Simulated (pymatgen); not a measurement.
# SrCu₂O₃: X-ray and neutron lines compared

SrCu₂O₃ (space group Pmmn, No. 59); a = 3.883 Å, b = 10.621 Å and c = 3.279 Å. The two patterns below are simulations from the same structure, for X-rays of 0.3932 Å and neutrons of 2.41 Å (without magnetic scattering). The axis d doesn’t depend on the wavelength, so lines of the same planes stand at the same place.

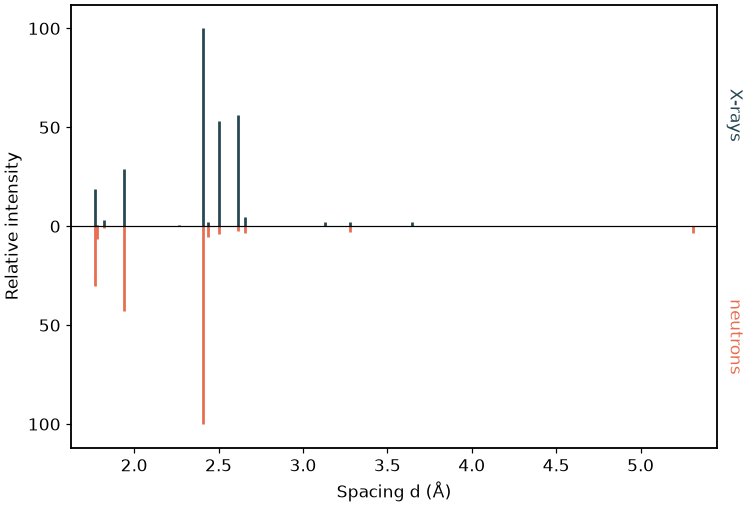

(031), at d = 2.406 Å, is the strongest line with both in the range shown. (130) goes from 56 % with X-rays to 3 % with neutrons. X-rays scatter from electrons, so Sr with 38 of them outweighs O with 8, and the atoms' scattering falls off towards small d. Neutrons scatter from nuclei, without such a fall-off, and with scattering lengths that have nothing to do with the number of electrons: 7.0 fm for Sr, 7.7 fm for Cu and 5.8 fm for O. The X-ray pattern was computed with B factors of 0.4 to 0.6 Å², the neutron pattern with the atoms at rest. Both patterns are scaled to their strongest line in the range shown; lines under about 1 % are missing.

Run times and hardware (pymatgen, SrCu2O3), all on 1 thread of Arm Neoverse V2, shared host:

| run | wall time |
| --- | --- |
| X-ray powder pattern | 1.2 s |
| neutron powder pattern | 1.3 s |
